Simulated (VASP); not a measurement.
# Density of states of LaPt₂

LaPt₂, cubic, space group Fd3̄m (No. 227), a = 7.774 Å. Computed with PBEsol in VASP (6 × 6 × 6 k-points). Zero is the Fermi level.

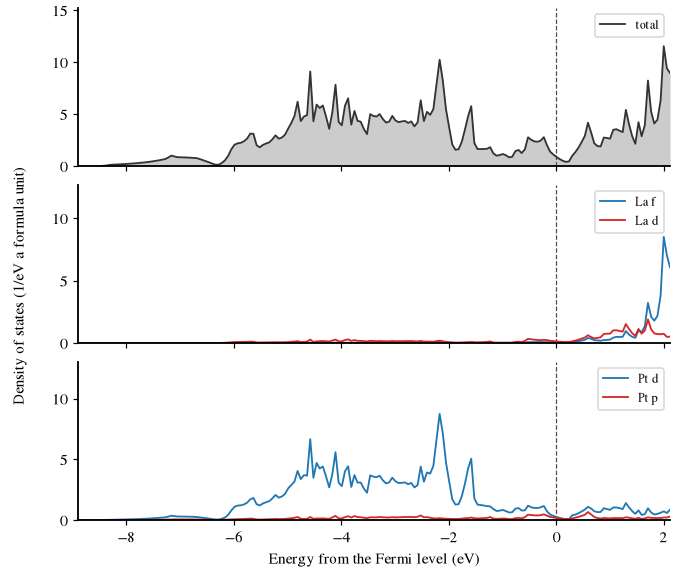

At the Fermi level there are 0.89 states per eV and formula unit; within 0.3 eV of it the states are a mix of Pt d (35 %), Pt p (20 %) and La d (15 %). From about −8.4 eV up to zero the filled states follow one another without a break and hold 23 electrons a formula unit; taken together they are mostly Pt d (about 70 %). The run's other 8 electrons a formula unit lie deeper. Shares are parts of the total, and like the curves by orbital they count only what lies inside spheres round the atoms. No spin–orbit coupling is included, which for Pt changes the states noticeably. PBEsol puts the empty La 4f states 2 to 3 eV too low.

Run time: 36 s on 4 MPI ranks of Intel Xeon Platinum 8124M at 3.00GHz (Skylake/Cascade Lake), shared host (VASP, SCF and DOS, PBEsol, LaPt2, 6 atoms, k-mesh 6×6×6, cutoff 400 eV).
